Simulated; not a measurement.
**SiC (zinc blende): energy and pressure against volume**

Aim: for SiC (zinc blende), map energy and pressure against volume.

Computed with an electronic-structure code (DFT HSE06, scalar-relativistic, plane waves, PAW, unless a step's input says otherwise).

**Experimental background.**

“Silicon carbide diodes for neutron detection”, 2020, arxiv:2009.14696 quotes, for a bulk crystal of SiC: band gap 2.39 eV.

How close the calculation comes is told below.

### Step 1. The system as given

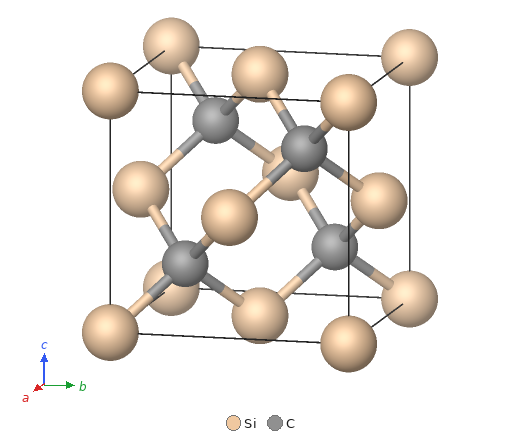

Start, viewed slightly off an axis; silicon light orange, carbon grey. Atoms on the faces are drawn again on the opposite ones. The cell drawn here is the conventional one.

As a file:

```xyz
2
Lattice="0.0000 2.2016 2.2016 2.2016 0.0000 2.2016 2.2016 2.2016 0.0000" Properties=species:S:1:pos:R:3 pbc="T T T"
Si    0.0000    0.0000    0.0000
C     1.1008    1.1008    1.1008
```

### Step 2. Volume × 1.03

The input, input.yaml:

```yaml
crystal:
  lattice:
    - [0.0, 2.2015855622, 2.2015855622]
    - [2.2015855622, 0.0, 2.2015855622]
    - [2.2015855622, 2.2015855622, 0.0]
  atoms:
    - { symbol: Si, position: [0.0, 0.0, 0.0] }
    - { symbol: C, position: [0.25, 0.25, 0.25] }
scf:
  occupations: { method: fixed }
output:
  forces: true
  stress: true
  eigenvalues: true
  write_density: true
  write_potential: true
  elf: true
  volumetric_format: npy
hamiltonian:
  xc: hse06
basis:
  ecutwfc: 560
kpoints:
  mp_grid: { grid: [6, 6, 6] }
```

Run with:

```bash
> dft run input.yaml --threads 8 --pin off --max-ram 16384MiB --backend cpu --events-out ev --progress --plain --runs-dir out
```

The log of the run (excerpt; [...] marks lines left out):

```text
Warning: output.stress: scf.convergence.dr2_threshold = 1e-7 eV (the SCF's general default) is looser than the 2e-10 eV advised for a printed stress (1e-10 eV for each atom of the cell: 2). What an SCF threshold leaves in a stress goes as its square root, and in the free energy as the [...]
Warning: output.stress: scf.exx.energy_threshold = 1e-6 eV is looser than the 2e-8 eV advised for a stress under a hybrid functional (1e-8 eV for each atom of the cell: 2). Every SCF of the exchange loop can meet its threshold on dr2 while the loop round them stops early: no threshold on [...]
Warning: RAYON_NUM_THREADS=8 ignored (pool sized by the plan → 8); use --threads N
[...]
Pseudopotentials: kind: paw
Pseudopotential: Si, paw, valence charge 4, recommended cutoff 420 eV (normal), Si.paw
Pseudopotential: C, paw, valence charge 4, recommended cutoff 420 eV (normal), C.paw
Functional definition: HSE06
[...]
davidson cushion auto → on  (no smearing: the cushion is to keep the highest requested band from converging to the state above it; pin scf.eigensolver.cushion to override)
Crystal: 2 atoms, lattice volume = 21.342 Å³
Basis set: ecut = 560 eV, 645 PW (Γ), exchange–correlation on 50×50×50 points (8 copies of the dense FFT grid, shifted against one another)
Bands: 8, of which v1, the nominal top of the filled ones, is band 4 counted from 1 (3 counted from 0)
Symmetry: 24 space group operations
Space group: F-43m (ITA 216), of the structure as read, at distance tolerance 2.8e-5 Å
k-points: 16 of 216 (time reversal used)
[...]
SCF iter   1: F=—  HF=-887.145974 eV  |F-HF|=—  |Δ(HF+E_count)|=         —  Δρ=1.70e-3  dr2=5.47e-4  ethr=1.77e-3  ⟨swp⟩=6.2  Hψ=669  notcnv=0
[...]
SCF 1 stopped early in 2 iterations: F = -887.146008 eV  dr2 = 3.66e-5
[...]
Frozen-core exchange: fock
[...]
SCF 2 stopped early in 5 iterations: F = -887.765694 eV  dr2 = 1.43e-6
hybrid outer 1: dexx = +2.493e-3 eV, tail = 4.12e-6 eV
[...]
Frozen-core exchange: fock
[...]
SCF iter   2: F=-887.765690 eV  HF=-887.765690 eV  |F-HF|=7.91e-10  |Δ(HF+E_count)|=   7.41e-8  Δρ=6.52e-6  dr2=7.21e-9  ethr=3.14e-9  ⟨swp⟩=3.6  Hψ=366  notcnv=0  defer=1
[...]
hybrid outer 2: dexx = +1.871e-8 eV, tail = 1.51e-8 eV, Δε = 1.08e-3 eV (about 1.18e-4 eV left of the loop's levels)
hybrid SCF converged: 2 outer / 7 inner (+2 warm-up), last move |dexx| = 1.87e-8 eV, tail = 1.51e-8 eV
Stability not checked: this state was not tested for a lower state beside it, because the functional holds exact exchange (a hybrid, or Hartree-Fock), whose exchange loop this test does not read (fock_operator; see scf.lower_state_search)
Free energy (F): -887.765690 eV
Frozen-core exchange: fock
[...]
E sigma→0 (E₀):  -887.765690 eV
Fermi energy:    8.500242 eV
[...]
--- Forces (eV/Å), atoms counted from 1 ---
  atom   1  Si     0.00000000    -0.00000000     0.00000000
  atom   2  C     -0.00000000     0.00000000    -0.00000000
[...]
--- Stress (GPa, compression-positive) ---
       -8.021812      -0.000000      -0.000000
        0.000000      -8.021812       0.000000
       -0.000000       0.000000      -8.021812
  P = ⅓ Tr σ = -8.0218 GPa (-80.218 kbar)
--- Band table (eV; the first three rows and the last of 16) ---
  k-point 0: bands = ["-8.2210", "8.5002", "8.5002", "8.5002", "15.6317", "16.8662", "16.8662", "16.8662"]
[...]
```

Run time: 2.6 s. Hardware: 8 threads of Arm Neoverse V2, shared host; peak memory 0.83 GiB.

Axes a, b and c in the maps are those of this run's conventional cell (a, b, c = 4.403, 4.403, 4.403 Å).

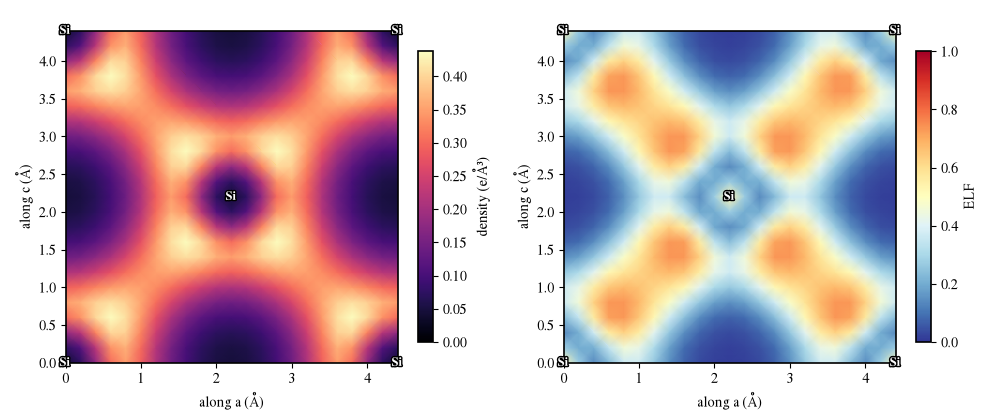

Density (left) and ELF (right) in a lattice plane of the grid's cell (edges 4.40 and 4.40 Å, at 0.000 of the third edge), which holds Si. Only atoms in the plane are labelled. Both are smooth fields of the valence electrons: close to the nuclei they are not physical.

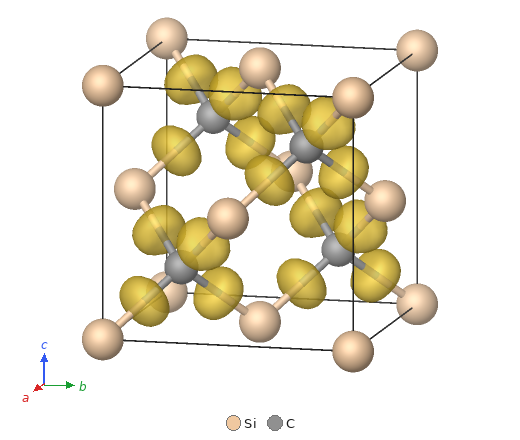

Surface of ELF = 0.85, drawn in one cell.

Outside the cores ELF peaks at 0.93 on the C–Si line, 0.9 Å from C.

### Step 3. Volume × 1.0

The input, input.yaml:

```yaml
crystal:
  lattice:
    - [0.0, 2.18, 2.18]
    - [2.18, 0.0, 2.18]
    - [2.18, 2.18, 0.0]
  atoms:
    - { symbol: Si, position: [0.0, 0.0, 0.0] }
    - { symbol: C, position: [0.25, 0.25, 0.25] }
scf:
  occupations: { method: fixed }
output:
  forces: true
  stress: true
  eigenvalues: true
hamiltonian:
  xc: hse06
basis:
  ecutwfc: 560
kpoints:
  mp_grid: { grid: [6, 6, 6] }
```

Run with:

```bash
> dft run input.yaml --threads 8 --pin off --max-ram 16384MiB --backend cpu --events-out ev --progress --plain --runs-dir out
```

The log of the run (excerpt; [...] marks lines left out):

```text
Warning: output.stress: scf.convergence.dr2_threshold = 1e-7 eV (the SCF's general default) is looser than the 2e-10 eV advised for a printed stress (1e-10 eV for each atom of the cell: 2). What an SCF threshold leaves in a stress goes as its square root, and in the free energy as the [...]
Warning: output.stress: scf.exx.energy_threshold = 1e-6 eV is looser than the 2e-8 eV advised for a stress under a hybrid functional (1e-8 eV for each atom of the cell: 2). Every SCF of the exchange loop can meet its threshold on dr2 while the loop round them stops early: no threshold on [...]
Warning: RAYON_NUM_THREADS=8 ignored (pool sized by the plan → 8); use --threads N
[...]
[... 4 set-up lines as earlier in the session ...]
[...]
davidson cushion auto → on  (no smearing: the cushion is to keep the highest requested band from converging to the state above it; pin scf.eigensolver.cushion to override)
Crystal: 2 atoms, lattice volume = 20.720 Å³
[...]
hybrid outer 1: dexx = +2.414e-3 eV, tail = 3.93e-6 eV
[...]
Frozen-core exchange: fock
[...]
SCF iter   2: F=-887.784872 eV  HF=-887.784872 eV  |F-HF|=6.72e-10  |Δ(HF+E_count)|=   6.87e-8  Δρ=6.14e-6  dr2=6.61e-9  ethr=2.88e-9  ⟨swp⟩=3.6  Hψ=367  notcnv=0
[...]
hybrid outer 2: dexx = +1.825e-8 eV, tail = 1.38e-8 eV, Δε = 1.04e-3 eV (about 1.11e-4 eV left of the loop's levels)
hybrid SCF converged: 2 outer / 7 inner (+2 warm-up), last move |dexx| = 1.83e-8 eV, tail = 1.38e-8 eV
Stability not checked: this state was not tested for a lower state beside it, because the functional holds exact exchange (a hybrid, or Hartree-Fock), whose exchange loop this test does not read (fock_operator; see scf.lower_state_search)
Free energy (F): -887.784872 eV
Frozen-core exchange: fock
[...]
E sigma→0 (E₀):  -887.784872 eV
Fermi energy:    8.858541 eV
[...]
--- Forces (eV/Å), atoms counted from 1 ---
  atom   1  Si     0.00000000    -0.00000000    -0.00000000
  atom   2  C     -0.00000000     0.00000000    -0.00000000
[...]
--- Stress (GPa, compression-positive) ---
       -1.704837       0.000000       0.000000
        0.000000      -1.704837       0.000000
       -0.000000       0.000000      -1.704837
  P = ⅓ Tr σ = -1.7048 GPa (-17.048 kbar)
--- Band table (eV; the first three rows and the last of 16) ---
  k-point 0: bands = ["-8.1038", "8.8585", "8.8585", "8.8585", "16.3589", "17.4449", "17.4449", "17.4449"]
[...]
```

Run time: 2.7 s. Hardware: 8 threads of Arm Neoverse V2, shared host; peak memory 0.82 GiB.

### Step 4. Volume × 0.96

Changes to input.yaml since step 3:

```diff
@@ -2,5 +2,5 @@
   lattice:
-    - [0.0, 2.18, 2.18]
-    - [2.18, 0.0, 2.18]
-    - [2.18, 2.18, 0.0]
+    - [0.0, 2.1505369288, 2.1505369288]
+    - [2.1505369288, 0.0, 2.1505369288]
+    - [2.1505369288, 2.1505369288, 0.0]
   atoms:
```

Run with:

```bash
> dft run input.yaml --threads 8 --pin off --max-ram 16384MiB --backend cpu --events-out ev --progress --plain --runs-dir out
```

The log of the run (excerpt; [...] marks lines left out):

```text
Warning: output.stress: scf.convergence.dr2_threshold = 1e-7 eV (the SCF's general default) is looser than the 2e-10 eV advised for a printed stress (1e-10 eV for each atom of the cell: 2). What an SCF threshold leaves in a stress goes as its square root, and in the free energy as the [...]
Warning: output.stress: scf.exx.energy_threshold = 1e-6 eV is looser than the 2e-8 eV advised for a stress under a hybrid functional (1e-8 eV for each atom of the cell: 2). Every SCF of the exchange loop can meet its threshold on dr2 while the loop round them stops early: no threshold on [...]
Warning: RAYON_NUM_THREADS=8 ignored (pool sized by the plan → 8); use --threads N
[...]
[... 4 set-up lines as earlier in the session ...]
[...]
davidson cushion auto → on  (no smearing: the cushion is to keep the highest requested band from converging to the state above it; pin scf.eigensolver.cushion to override)
Crystal: 2 atoms, lattice volume = 19.892 Å³
[...]
hybrid outer 1: dexx = +2.314e-3 eV, tail = 3.71e-6 eV
[...]
Frozen-core exchange: fock
[...]
SCF iter   2: F=-887.768695 eV  HF=-887.768695 eV  |F-HF|=7.88e-10  |Δ(HF+E_count)|=   7.21e-8  Δρ=5.91e-6  dr2=6.60e-9  ethr=2.89e-9  ⟨swp⟩=3.2  Hψ=353  notcnv=0  defer=2
[...]
hybrid outer 2: dexx = +1.807e-8 eV, tail = 1.38e-8 eV, Δε = 1.02e-3 eV (about 1.13e-4 eV left of the loop's levels)
hybrid SCF converged: 2 outer / 7 inner (+2 warm-up), last move |dexx| = 1.81e-8 eV, tail = 1.38e-8 eV
Stability not checked: this state was not tested for a lower state beside it, because the functional holds exact exchange (a hybrid, or Hartree-Fock), whose exchange loop this test does not read (fock_operator; see scf.lower_state_search)
Free energy (F): -887.768695 eV
Frozen-core exchange: fock
[...]
E sigma→0 (E₀):  -887.768695 eV
Fermi energy:    9.366511 eV
[...]
--- Forces (eV/Å), atoms counted from 1 ---
  atom   1  Si     0.00000000     0.00000000    -0.00000000
  atom   2  C     -0.00000000     0.00000000     0.00000000
[...]
--- Stress (GPa, compression-positive) ---
        8.285436       0.000000      -0.000000
       -0.000000       8.285436       0.000000
       -0.000000       0.000000       8.285436
  P = ⅓ Tr σ = 8.2854 GPa (82.854 kbar)
--- Band table (eV; the first three rows and the last of 16) ---
  k-point 0: bands = ["-7.9356", "9.3665", "9.3665", "9.3665", "17.3785", "18.2677", "18.2677", "18.2677"]
[...]
```

Wall time 2.5 s (8 threads of Arm Neoverse V2, shared host); peak memory 0.81 GiB.

### Step 5. Volume × 0.92

The input, input.yaml:

```yaml
crystal:
  lattice:
    - [0.0, 2.1202436412, 2.1202436412]
    - [2.1202436412, 0.0, 2.1202436412]
    - [2.1202436412, 2.1202436412, 0.0]
  atoms:
    - { symbol: Si, position: [0.0, 0.0, 0.0] }
    - { symbol: C, position: [0.25, 0.25, 0.25] }
scf:
  occupations: { method: fixed }
output:
  forces: true
  stress: true
  eigenvalues: true
  write_density: true
  write_potential: true
  elf: true
  volumetric_format: npy
hamiltonian:
  xc: hse06
basis:
  ecutwfc: 560
kpoints:
  mp_grid: { grid: [6, 6, 6] }
```

Run with:

```bash
> dft run input.yaml --threads 8 --pin off --max-ram 16384MiB --backend cpu --events-out ev --progress --plain --runs-dir out
```

The log of the run (excerpt; [...] marks lines left out):

```text
Warning: output.stress: scf.convergence.dr2_threshold = 1e-7 eV (the SCF's general default) is looser than the 2e-10 eV advised for a printed stress (1e-10 eV for each atom of the cell: 2). What an SCF threshold leaves in a stress goes as its square root, and in the free energy as the [...]
Warning: output.stress: scf.exx.energy_threshold = 1e-6 eV is looser than the 2e-8 eV advised for a stress under a hybrid functional (1e-8 eV for each atom of the cell: 2). Every SCF of the exchange loop can meet its threshold on dr2 while the loop round them stops early: no threshold on [...]
Warning: RAYON_NUM_THREADS=8 ignored (pool sized by the plan → 8); use --threads N
[...]
[... 4 set-up lines as earlier in the session ...]
[...]
davidson cushion auto → on  (no smearing: the cushion is to keep the highest requested band from converging to the state above it; pin scf.eigensolver.cushion to override)
Crystal: 2 atoms, lattice volume = 19.063 Å³
[...]
hybrid outer 1: dexx = +2.220e-3 eV, tail = 3.34e-6 eV
[...]
Frozen-core exchange: fock
[...]
SCF iter   2: F=-887.695484 eV  HF=-887.695484 eV  |F-HF|=6.44e-10  |Δ(HF+E_count)|=   4.27e-8  Δρ=5.69e-6  dr2=5.80e-9  ethr=1.92e-9  ⟨swp⟩=3.8  Hψ=383  notcnv=0  defer=2
[...]
hybrid outer 2: dexx = +1.832e-8 eV, tail = 1.22e-8 eV, Δε = 9.98e-4 eV (about 1.03e-4 eV left of the loop's levels)
hybrid SCF converged: 2 outer / 7 inner (+2 warm-up), last move |dexx| = 1.83e-8 eV, tail = 1.22e-8 eV
Stability not checked: this state was not tested for a lower state beside it, because the functional holds exact exchange (a hybrid, or Hartree-Fock), whose exchange loop this test does not read (fock_operator; see scf.lower_state_search)
Free energy (F): -887.695484 eV
Frozen-core exchange: fock
[...]
E sigma→0 (E₀):  -887.695484 eV
Fermi energy:    9.912798 eV
[...]
--- Forces (eV/Å), atoms counted from 1 ---
  atom   1  Si     0.00000000    -0.00000000    -0.00000000
  atom   2  C     -0.00000000     0.00000000     0.00000000
[...]
--- Stress (GPa, compression-positive) ---
       20.416673      -0.000000      -0.000000
        0.000000      20.416673       0.000000
        0.000000       0.000000      20.416673
  P = ⅓ Tr σ = 20.4167 GPa (204.167 kbar)
--- Band table (eV; the first three rows and the last of 16) ---
  k-point 0: bands = ["-7.7519", "9.9128", "9.9128", "9.9128", "18.4613", "19.1557", "19.1557", "19.1557"]
[...]
```

It took 2.3 s on 8 threads of Arm Neoverse V2, shared host; peak memory 0.7 GiB.

The maps below are laid out on this run's own conventional cell (a, b, c = 4.240, 4.240, 4.240 Å).

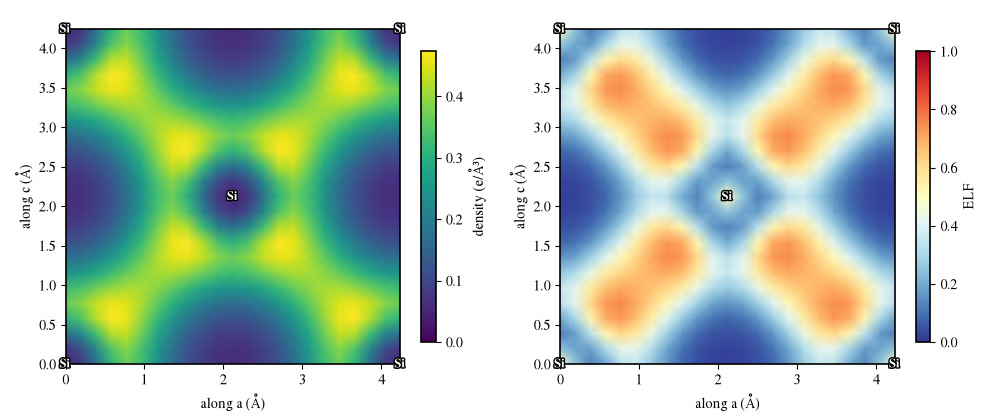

Density (left) and ELF (right) in a lattice plane of the grid's cell (edges 4.24 and 4.24 Å, at 0.000 of the third edge), which holds Si. Only atoms in the plane are labelled. Both are smooth fields of the valence electrons: close to the nuclei they are not physical.

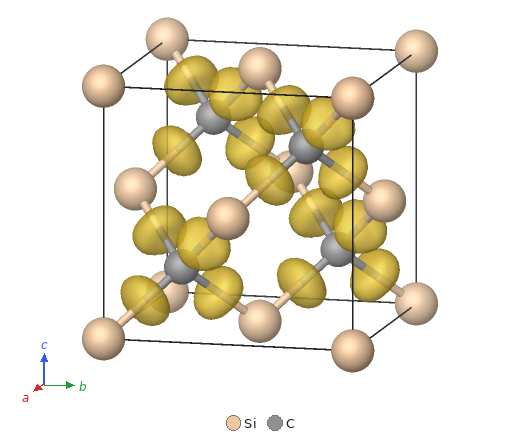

Surface of ELF = 0.85, drawn in one cell.

The highest ELF values outside the cores: 0.93 on the Si–C line, 0.9 Å from Si.

### Step 6. Volume × 0.88

The input, input.yaml:

```yaml
crystal:
  lattice:
    - [0.0, 2.0890590577, 2.0890590577]
    - [2.0890590577, 0.0, 2.0890590577]
    - [2.0890590577, 2.0890590577, 0.0]
  atoms:
    - { symbol: Si, position: [0.0, 0.0, 0.0] }
    - { symbol: C, position: [0.25, 0.25, 0.25] }
scf:
  occupations: { method: fixed }
output:
  forces: true
  stress: true
  eigenvalues: true
hamiltonian:
  xc: hse06
basis:
  ecutwfc: 560
kpoints:
  mp_grid: { grid: [6, 6, 6] }
```

Run with:

```bash
> dft run input.yaml --threads 8 --pin off --max-ram 16384MiB --backend cpu --events-out ev --progress --plain --runs-dir out
```

The log of the run (excerpt; [...] marks lines left out):

```text
Warning: output.stress: scf.convergence.dr2_threshold = 1e-7 eV (the SCF's general default) is looser than the 2e-10 eV advised for a printed stress (1e-10 eV for each atom of the cell: 2). What an SCF threshold leaves in a stress goes as its square root, and in the free energy as the [...]
Warning: output.stress: scf.exx.energy_threshold = 1e-6 eV is looser than the 2e-8 eV advised for a stress under a hybrid functional (1e-8 eV for each atom of the cell: 2). Every SCF of the exchange loop can meet its threshold on dr2 while the loop round them stops early: no threshold on [...]
Warning: RAYON_NUM_THREADS=8 ignored (pool sized by the plan → 8); use --threads N
[...]
[... 4 set-up lines as earlier in the session ...]
[...]
davidson cushion auto → on  (no smearing: the cushion is to keep the highest requested band from converging to the state above it; pin scf.eigensolver.cushion to override)
Crystal: 2 atoms, lattice volume = 18.234 Å³
[...]
hybrid outer 1: dexx = +2.129e-3 eV, tail = 2.96e-6 eV
[...]
Frozen-core exchange: fock
[...]
SCF iter   2: F=-887.552980 eV  HF=-887.552980 eV  |F-HF|=6.23e-10  |Δ(HF+E_count)|=   2.98e-8  Δρ=5.70e-6  dr2=5.71e-9  ethr=1.39e-9  ⟨swp⟩=3.9  Hψ=403  notcnv=0
[...]
hybrid outer 2: dexx = +1.868e-8 eV, tail = 1.20e-8 eV, Δε = 1.00e-3 eV (about 1.04e-4 eV left of the loop's levels)
hybrid SCF converged: 2 outer / 7 inner (+2 warm-up), last move |dexx| = 1.87e-8 eV, tail = 1.20e-8 eV
Stability not checked: this state was not tested for a lower state beside it, because the functional holds exact exchange (a hybrid, or Hartree-Fock), whose exchange loop this test does not read (fock_operator; see scf.lower_state_search)
Free energy (F): -887.552980 eV
Frozen-core exchange: fock
[...]
E sigma→0 (E₀):  -887.552980 eV
Fermi energy:    10.501911 eV
[...]
--- Forces (eV/Å), atoms counted from 1 ---
  atom   1  Si     0.00000000     0.00000000    -0.00000000
  atom   2  C     -0.00000000     0.00000000     0.00000000
[...]
--- Stress (GPa, compression-positive) ---
       35.167856       0.000000      -0.000000
        0.000000      35.167856       0.000000
       -0.000000       0.000000      35.167856
  P = ⅓ Tr σ = 35.1679 GPa (351.679 kbar)
--- Band table (eV; the first three rows and the last of 16) ---
  k-point 0: bands = ["-7.5504", "10.5019", "10.5019", "10.5019", "19.6148", "20.1169", "20.1169", "20.1169"]
[...]
```

It took 2.1 s on 8 threads of Arm Neoverse V2, shared host; peak memory 0.68 GiB.

### Step 7. Volume × 0.84

Changes to input.yaml since step 6:

```diff
@@ -2,5 +2,5 @@
   lattice:
-    - [0.0, 2.0890590577, 2.0890590577]
-    - [2.0890590577, 0.0, 2.0890590577]
-    - [2.0890590577, 2.0890590577, 0.0]
+    - [0.0, 2.0569145754, 2.0569145754]
+    - [2.0569145754, 0.0, 2.0569145754]
+    - [2.0569145754, 2.0569145754, 0.0]
   atoms:
```

Run with:

```bash
> dft run input.yaml --threads 8 --pin off --max-ram 16384MiB --backend cpu --events-out ev --progress --plain --runs-dir out
```

The log of the run (excerpt; [...] marks lines left out):

```text
Warning: output.stress: scf.convergence.dr2_threshold = 1e-7 eV (the SCF's general default) is looser than the 2e-10 eV advised for a printed stress (1e-10 eV for each atom of the cell: 2). What an SCF threshold leaves in a stress goes as its square root, and in the free energy as the [...]
Warning: output.stress: scf.exx.energy_threshold = 1e-6 eV is looser than the 2e-8 eV advised for a stress under a hybrid functional (1e-8 eV for each atom of the cell: 2). Every SCF of the exchange loop can meet its threshold on dr2 while the loop round them stops early: no threshold on [...]
Warning: RAYON_NUM_THREADS=8 ignored (pool sized by the plan → 8); use --threads N
[...]
[... 4 set-up lines as earlier in the session ...]
[...]
davidson cushion auto → on  (no smearing: the cushion is to keep the highest requested band from converging to the state above it; pin scf.eigensolver.cushion to override)
Crystal: 2 atoms, lattice volume = 17.405 Å³
[...]
hybrid outer 1: dexx = +2.045e-3 eV, tail = 2.68e-6 eV
[...]
Frozen-core exchange: fock
[...]
SCF iter   2: F=-887.326128 eV  HF=-887.326128 eV  |F-HF|=5.53e-10  |Δ(HF+E_count)|=   1.97e-8  Δρ=5.57e-6  dr2=5.45e-9  ethr=1.07e-9  ⟨swp⟩=4.0  Hψ=425  notcnv=0
[...]
hybrid outer 2: dexx = +1.850e-8 eV, tail = 1.15e-8 eV, Δε = 9.68e-4 eV (about 9.89e-5 eV left of the loop's levels)
hybrid SCF converged: 2 outer / 7 inner (+2 warm-up), last move |dexx| = 1.85e-8 eV, tail = 1.15e-8 eV
Stability not checked: this state was not tested for a lower state beside it, because the functional holds exact exchange (a hybrid, or Hartree-Fock), whose exchange loop this test does not read (fock_operator; see scf.lower_state_search)
Free energy (F): -887.326128 eV
Frozen-core exchange: fock
[...]
E sigma→0 (E₀):  -887.326128 eV
Fermi energy:    11.139284 eV
[...]
--- Forces (eV/Å), atoms counted from 1 ---
  atom   1  Si     0.00000000    -0.00000000     0.00000000
  atom   2  C     -0.00000000     0.00000000     0.00000000
[...]
--- Stress (GPa, compression-positive) ---
       53.138345      -0.000000      -0.000000
        0.000000      53.138345       0.000000
       -0.000000       0.000000      53.138345
  P = ⅓ Tr σ = 53.1383 GPa (531.383 kbar)
--- Band table (eV; the first three rows and the last of 16) ---
  k-point 0: bands = ["-7.3283", "11.1393", "11.1393", "11.1393", "20.8480", "21.1612", "21.1612", "21.1612"]
[...]
```

It took 2.1 s on 8 threads of Arm Neoverse V2, shared host; peak memory 0.69 GiB.

[end of part 1 of 2]
